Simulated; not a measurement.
**Run report: Mg₁₅CuO₁₆, single-point calculation (part 1 of 2)**

The run: single-point calculation of Mg₁₅CuO₁₆ (defect cell, 32 atoms in the cell). Method and program: DFT, PBE, plane waves, PAW, spin-polarised.

The structure derives from a Materials Project entry.

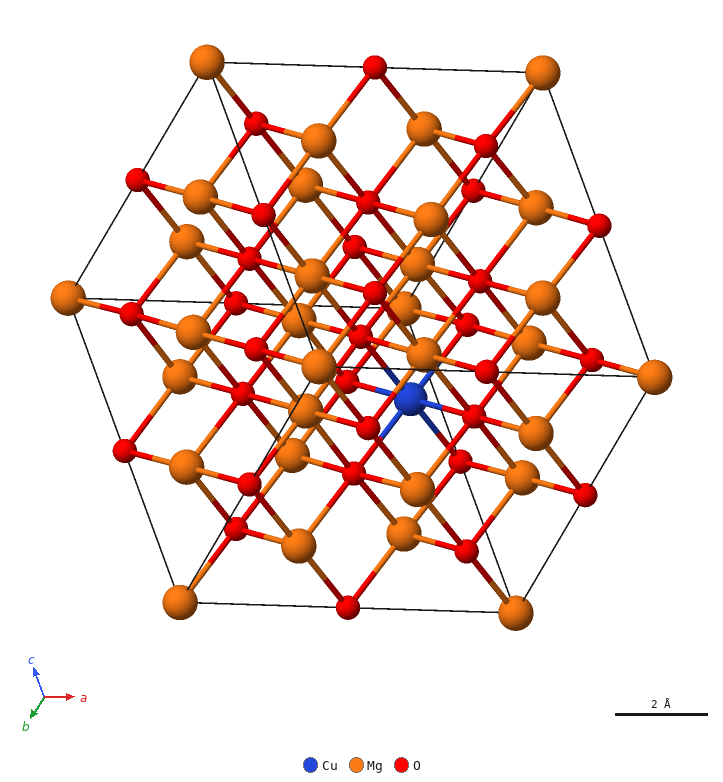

The input geometry (ball-and-stick view of the cell of the calculation, seen at an oblique angle). An atom can appear more than once, as a periodic image.

Input:
```yaml
crystal:
  lattice:
    - [-4.2535896556, 4.2535896556, -4.2535896556]
    - [-4.2535896556, -4.2535896556, 4.2535896556]
    - [4.2535896556, 4.2535896556, 4.2535896556]
  atoms:
    - { symbol: Cu, position: [0.75, 0.75, 0.5], spin: 3.0 }
    - { symbol: Mg, position: [0.5005188536, -0.0005188536, 0.5] }
    - { symbol: Mg, position: [0.5005188536, 0.75, 0.7494811464] }
    - { symbol: Mg, position: [0.25, 0.25, 0.5] }
    - { symbol: Mg, position: [0.2489622928, -0.0005188536, 0.7494811464] }
    - { symbol: Mg, position: [0.25, 0.75, 0.0] }
    - { symbol: Mg, position: [-0.0005188536, 0.5005188536, 0.5] }
    - { symbol: Mg, position: [-0.0005188536, 0.2489622928, 0.7494811464] }
    - { symbol: Mg, position: [-0.0005188536, -0.0005188536, -0.0010377072] }
    - { symbol: Mg, position: [-0.0005188536, 0.75, 0.2505188536] }
    - { symbol: Mg, position: [0.75, 0.5005188536, 0.7494811464] }
    - { symbol: Mg, position: [0.75, 0.25, 0.0] }
    - { symbol: Mg, position: [0.75, -0.0005188536, 0.2505188536] }
    - { symbol: Mg, position: [0.5005188536, 0.5005188536, 0.0010377072] }
    - { symbol: Mg, position: [0.5005188536, 0.2510377072, 0.2505188536] }
    - { symbol: Mg, position: [0.2510377072, 0.5005188536, 0.2505188536] }
    - { symbol: O, position: [0.0032106691, 0.0032106691, 0.5] }
    - { symbol: O, position: [0.75, 0.25, 0.5] }
    - { symbol: O, position: [0.75, 0.0032106691, 0.7532106691] }
    - { symbol: O, position: [0.4967893309, 0.4967893309, 0.5] }
    - { symbol: O, position: [0.5, 0.25, 0.75] }
    - { symbol: O, position: [0.5, 0.0, 0.0] }
    - { symbol: O, position: [0.25, 0.75, 0.5] }
    - { symbol: O, position: [0.25, 0.5, 0.75] }
    - { symbol: O, position: [0.25, 0.25, 0.0] }
    - { symbol: O, position: [0.25, 0.0, 0.25] }
    - { symbol: O, position: [0.0032106691, 0.75, 0.7532106691] }
    - { symbol: O, position: [0.0, 0.5, 0.0] }
    - { symbol: O, position: [0.0, 0.25, 0.25] }
    - { symbol: O, position: [0.75, 0.75, 0.0] }
    - { symbol: O, position: [0.75, 0.4967893309, 0.2467893309] }
    - { symbol: O, position: [0.4967893309, 0.75, 0.2467893309] }
  host:
    lattice:
      - [0.0, 2.1267948278, 2.1267948278]
      - [2.1267948278, 0.0, 2.1267948278]
      - [2.1267948278, 2.1267948278, 0.0]
    atoms:
      - { symbol: Mg, position: [0.0, 0.0, 0.0] }
      - { symbol: O, position: [0.5, 0.5, 0.5] }
basis:
  ecutwfc: "22.0 Ry"
  xc_grid: 2
kpoints:
  mp_grid: { grid: [2, 2, 2], shift: [0.5, 0.5, 0.5] }
hamiltonian:
  xc: pbe
scf:
  occupations: { method: gaussian, width: 0.01 }
output:
  forces: true
  eigenvalues: true
magnetization:
  spin_polarized: true
```

Launch command:
```bash
dft run input.yaml --threads 4 --pin off --max-ram 10240MiB --backend cpu --events-out ev --progress --plain --runs-dir out
```

What the program printed:
```
Warning: basis.ecutwfc = 299.325248705868 eV is below the records' recommended 420 eV, and the density's cutoff is lower with it unless basis.ecutrho_ratio is high enough to keep the records' density cutoff: compare with a run at a higher cutoff
Engine: dft, x86_64-unknown-linux-gnu
Pseudopotentials: kind: paw
Pseudopotential: Cu, paw, valence charge 19, recommended cutoff 420 eV (normal), Cu.paw
Pseudopotential: Mg, paw, valence charge 10, recommended cutoff 420 eV (normal), Mg.paw
Pseudopotential: O, paw, valence charge 6, recommended cutoff 420 eV (normal), O.paw
Functional definition: PBE
  parameter kappa = 0.804
  parameter beta = 0.06672455060314922
  exchange = pbe_x(kappa = kappa, mu = beta*pi^2/3)
  correlation = pbe_c(beta = beta)
Crystal: 32 atoms, lattice volume = 307.841 Å³
Basis set: ecut = 299.325248705868 eV, 3589 PW (Γ), exchange–correlation on 90×90×90 points (8 copies of the dense FFT grid, shifted against one another)
Bands: 166, of which v1, the nominal top of the filled ones, is band 133 counted from 1 (132 counted from 0)
Symmetry: 48 space group operations
Space group: Im-3m (ITA 229), of the structure as read, at distance tolerance 6.8e-5 Å
Magnetic group: BNS 229.140 (UNI 1642), of the structure as read, at distance tolerance 6.8e-5 Å
k-points: 2 of 8
Non-local potential: Cu, projectors of the file, l = 0: 3, l = 1: 2, l = 2: 3, l = 3: 1
Non-local potential: Mg, projectors of the file, l = 0: 3, l = 1: 2, l = 2: 1
Non-local potential: O, projectors of the file, l = 0: 2, l = 1: 2, l = 2: 1
PAW form: soft (Blöchl's): semilocal exchange-correlation on the pseudo side does not see the compensation charge
PAW one-centre angular grid: Cu, 590 points (default); XC on 64 Gauss nodes
PAW one-centre angular grid: Mg, 110 points (default); XC on 64 Gauss nodes
PAW one-centre angular grid: O, 110 points (default); XC on 64 Gauss nodes
Initial density: superposition of atomic densities (chi_scale 0.1, normalization cell, long waves kept (reshape's long-wave potential 0.02 eV rms))
Starting moments: Σ|m| = 3 μB on 1 of 32 sites
Initial wavefunctions: pseudopotential atomic-orbital guess
Functional: x = pbe(κ = 0.804, μ = 0.2195149727645171), c = pbe(β = 0.06672455060314922)
SCF iter   1: F=—  HF=-44594.100317 eV  |F-HF|=—  |Δ(HF+E_count)|=         —  Δρ=7.02e-2 (↑7.02e-2 ↓6.73e-2)  dr2=8.91e0  dr2_m=9.43e0  M=1.000 μB ∫|m|=1.075 μB  β_m=0.30  ethr=3.10e-3  ⟨swp⟩=5.8  Hψ=2394  notcnv=0  defer=17
preconditioner: auto → Resta (q_TF=auto, 2.661 Å⁻¹)  ε∞=3.7  [insulator: Δε(μ)=0.013 eV  Ē_g=15.046 eV  σ=0.010 eV  W_gap=0.56  n_scr=86 (ndim 8)  ℏωp=24.8 eV  f_vac=0.000  D(μ)=52.50/eV (n_scr^D=934)  ε∞_Penn≈3.7]
spin=Collinear: Resta preconditioning applied to the charge; magnetization (m = ρ↑ − ρ↓) channel mixes plain (no charge-response kernel on spin).
SCF iter   2: F=—  HF=-44593.812402 eV  |F-HF|=—  |Δ(HF+E_count)|=   2.88e-1  Δρ=5.20e-2 (↑4.91e-2 ↓5.20e-2)  dr2=4.53e0  dr2_m=5.30e0  M=1.000 μB ∫|m|=1.063 μB  β_m=0.30  ethr=3.10e-3  ⟨swp⟩=2.0  Hψ=792  notcnv=0  defer=100
SCF iter   3: F=—  HF=-44594.058786 eV  |F-HF|=—  |Δ(HF+E_count)|=   2.46e-1  Δρ=3.33e-2 (↑3.33e-2 ↓3.00e-2)  dr2=3.94e-1  dr2_m=2.73e0  M=1.000 μB ∫|m|=1.063 μB  β_m=0.30  ethr=1.71e-3  ⟨swp⟩=2.8  Hψ=1165  notcnv=0  defer=106
SCF iter   4: F=—  HF=-44594.266444 eV  |F-HF|=—  |Δ(HF+E_count)|=   2.08e-1  Δρ=2.55e-2 (↑2.31e-2 ↓2.55e-2)  dr2=1.07e-1  dr2_m=1.63e0  M=1.000 μB ∫|m|=1.063 μB  β_m=0.30  ethr=1.49e-4  ⟨swp⟩=2.2  Hψ=794  notcnv=0  defer=106
SCF iter   5: F=—  HF=-44594.360567 eV  |F-HF|=—  |Δ(HF+E_count)|=   9.41e-2  Δρ=1.79e-2 (↑1.70e-2 ↓1.79e-2)  dr2=2.38e-2  dr2_m=8.52e-1  M=1.000 μB ∫|m|=1.065 μB  β_m=0.30  ethr=4.05e-5  ⟨swp⟩=2.0  Hψ=1217  notcnv=0  defer=106
SCF iter   6: F=—  HF=-44594.419233 eV  |F-HF|=—  |Δ(HF+E_count)|=   5.87e-2  Δρ=1.25e-2 (↑1.24e-2 ↓1.25e-2)  dr2=3.25e-3  dr2_m=4.37e-1  M=1.000 μB ∫|m|=1.068 μB  β_m=0.30  ethr=9.00e-6  ⟨swp⟩=2.2  Hψ=1113  notcnv=0  defer=106
SCF iter   7: F=—  HF=-44594.447559 eV  |F-HF|=—  |Δ(HF+E_count)|=   2.83e-2  Δρ=9.15e-3 (↑8.95e-3 ↓9.15e-3)  dr2=7.61e-4  dr2_m=2.31e-1  M=1.000 μB ∫|m|=1.070 μB  β_m=0.30  ethr=1.23e-6  ⟨swp⟩=2.0  Hψ=1084  notcnv=0  defer=106
Mixer restart at iter 7: flushing history
spin-set hold released at iteration 7 (site moments contracting): the magnetisation degrees of freedom join the quasi-Newton model from the next iteration; the mixer history was flushed
SCF iter   8: F=—  HF=-44594.460633 eV  |F-HF|=—  |Δ(HF+E_count)|=   1.31e-2  Δρ=6.79e-3 (↑6.47e-3 ↓6.79e-3)  dr2=8.92e-4  dr2_m=1.24e-1  M=1.000 μB ∫|m|=1.072 μB  β_m=0.65  ethr=2.87e-7  ⟨swp⟩=2.0  Hψ=1142  notcnv=0  defer=106
SCF iter   9: F=—  HF=-44594.475950 eV  |F-HF|=—  |Δ(HF+E_count)|=   1.53e-2  Δρ=8.01e-4 (↑2.81e-4 ↓8.01e-4)  dr2=1.84e-3  dr2_m=2.95e-4  M=1.000 μB ∫|m|=1.082 μB  β_m=0.54  ethr=2.87e-7  ⟨swp⟩=2.5  Hψ=1223  notcnv=0  defer=106
SCF iter  10: F=—  HF=-44594.475661 eV  |F-HF|=—  |Δ(HF+E_count)|=   2.89e-4  Δρ=4.02e-4 (↑1.12e-4 ↓4.02e-4)  dr2=5.96e-4  dr2_m=9.30e-5  M=1.000 μB ∫|m|=1.082 μB  β_m=0.47  ethr=2.87e-7  ⟨swp⟩=2.0  Hψ=1099  notcnv=0  defer=106
SCF iter  11: F=—  HF=-44594.475565 eV  |F-HF|=—  |Δ(HF+E_count)|=   9.60e-5  Δρ=1.42e-4 (↑5.91e-5 ↓1.42e-4)  dr2=7.96e-5  dr2_m=1.60e-5  M=1.000 μB ∫|m|=1.083 μB  β_m=0.74  ethr=2.25e-7  ⟨swp⟩=2.0  Hψ=726  notcnv=0  defer=106
SCF iter  12: F=—  HF=-44594.475784 eV  |F-HF|=—  |Δ(HF+E_count)|=   2.19e-4  Δρ=2.71e-5 (↑2.71e-5 ↓9.30e-6)  dr2=1.97e-6  dr2_m=5.72e-7  M=1.000 μB ∫|m|=1.084 μB  β_m=0.73  ethr=3.00e-8  ⟨swp⟩=2.0  Hψ=912  notcnv=0  defer=106
SCF iter  13: F=—  HF=-44594.475784 eV  |F-HF|=—  |Δ(HF+E_count)|=   2.12e-7  Δρ=1.32e-5 (↑8.03e-6 ↓1.32e-5)  dr2=7.27e-7  dr2_m=5.79e-8  M=1.000 μB ∫|m|=1.084 μB  β_m=0.68  ethr=7.42e-10  ⟨swp⟩=2.0  Hψ=944  notcnv=0  defer=106
SCF iter  14: F=—  HF=-44594.475784 eV  |F-HF|=—  |Δ(HF+E_count)|=   1.02e-7  Δρ=2.07e-6 (↑1.29e-6 ↓2.07e-6)  dr2=6.35e-9  dr2_m=6.62e-9  M=1.000 μB ∫|m|=1.084 μB  β_m=0.80  ethr=3.77e-11  ⟨swp⟩=8.8  Hψ=3581  notcnv=0
SCF iter  15: F=-44594.475784 eV  HF=-44594.475784 eV  |F-HF|=5.15e-9  |Δ(HF+E_count)|=   7.42e-9  Δρ=1.33e-6 (↑6.46e-7 ↓1.33e-6)  dr2=6.63e-9  dr2_m=1.13e-9  M=1.000 μB ∫|m|=1.084 μB  ethr=2.40e-12  ⟨swp⟩=2.8  Hψ=1233  notcnv=0
SCF 1 converged in 15 iterations: F = -44594.475784 eV  dr2 = 6.63e-9
  greatest PAW one-centre occupation: 1.000 electrons in one spin orbital (limit 2), on the Mg atom at site 5 (counted from 0), in its partial waves of l = 1
```

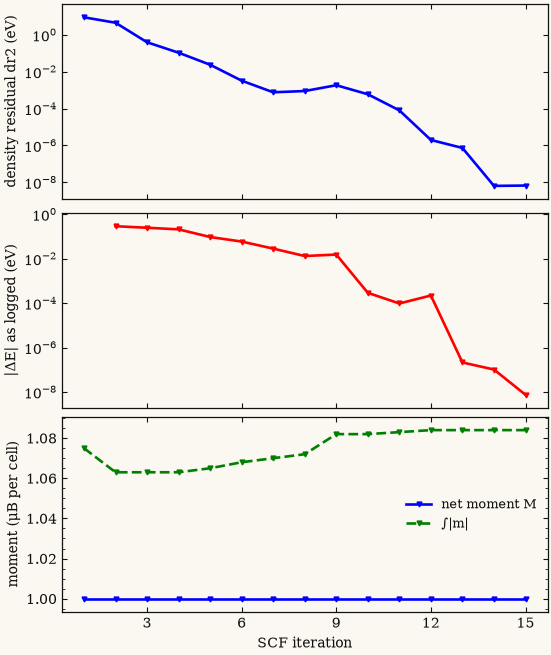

Convergence of the self-consistent field: density residual dr2, size of the energy change and magnetic moment against the SCF iteration. The residual comes down, with one marked jump up, by a factor of about 2, at step 9. The net moment stays at 1.0 μB per cell.

```
SCF converged after 15 iterations
Magnetization: 1.0000 μB (133.0000 up, 132.0000 down)
Absolute magnetization: 1.0820 μB (∫|ρ↑−ρ↓|, with the PAW one-centre terms)
Spin contamination: 0.0009 ħ² per cell (⟨S²⟩ above its minimum at these occupations)
Per-site moments (μB) at R_I (Å): [(0.6009756853788307, 0.8885697832863343), (-0.00028086696863932343, 0.8755799186550134), (-0.00028086696863957714, 0.8755799186550133), (0.0022270991699518206, 0.8660359496486655), (-0.00028086696863941385, 0.8755799186550136), (0.002227099169951495, 0.8660359496486653), (-0.00028086696863951967, 0.8755799186550134), (-0.00028086696863946926, 0.8755799186550136), (-0.00028086696863931747, 0.8755799186550134), (-0.00028086696863961215, 0.8755799186550134), (-0.00028086696863955984, 0.8755799186550133), (0.0022270991699517915, 0.8660359496486653), (-0.0002808669686394859, 0.8755799186550134), (-0.0002808669686396479, 0.875579918655014), (-0.00028086696863958624, 0.875579918655014), (-0.0002808669686396711, 0.875579918655014), (0.05664242642204785, 0.8660359496486655), (-0.00043993921615789755, 0.8773066453054167), (0.05664242642204768, 0.8660359496486653), (0.05664242642204732, 0.8660359496486655), (0.007222340780251835, 0.8773028664675), (0.007222340780251954, 0.8773028664675), (-0.0004399392161579411, 0.8773066453054167), (0.007222340780251552, 0.8773028664675), (-0.0004399392161579398, 0.877306645305417), (0.007222340780252108, 0.8773028664674998), (0.05664242642204748, 0.8660359496486653), (0.007222340780251591, 0.8773028664675), (0.0072223407802518265, 0.8773028664674998), (-0.0004399392161580794, 0.877306645305417), (0.05664242642204749, 0.8660359496486657), (0.05664242642204738, 0.8660359496486657)]
Free energy (F): -44594.475784 eV
Harris-Foulkes:  -44594.475784 eV  (|F-HF|=5.15e-9)
Internal energy: -44594.473855 eV  (E = F + TS)
E sigma→0 (E₀):  -44594.474820 eV
Entropy (-TS):   -0.001929 eV (-0.060 meV/atom)
Fermi energy:    9.387031 eV
--- Per-component energies (eV) ---
  E_band       = -4922.688928
  E_kinetic    = 4350.429036
  E_local      = -29623.607021  (includes V_loc(G=0)·N_el)
  E_nonlocal   = 2547.210765
  E_hartree    = 10745.590624
  E_xc         = -1751.087480
  E_vxc        = -2244.136523  (∫ρ·V_xc dr)
  E_paw        = -8572.397909  (= ΣΔE_a)
  E_vpaw       = -1443.898092  (= ΣTr[D̂ρ^β])
  E_aug_tail   = 0.139151  (compensation charges beyond the density's cutoff)
  E_ewald      = -22290.751022
  E_smearing   = -0.001929  (= −TS)
  E_closure    = 0.000000  (closes the sum)
  Σ components = -44594.475784   (vs F -44594.475784, Δ=0.00e0)
```
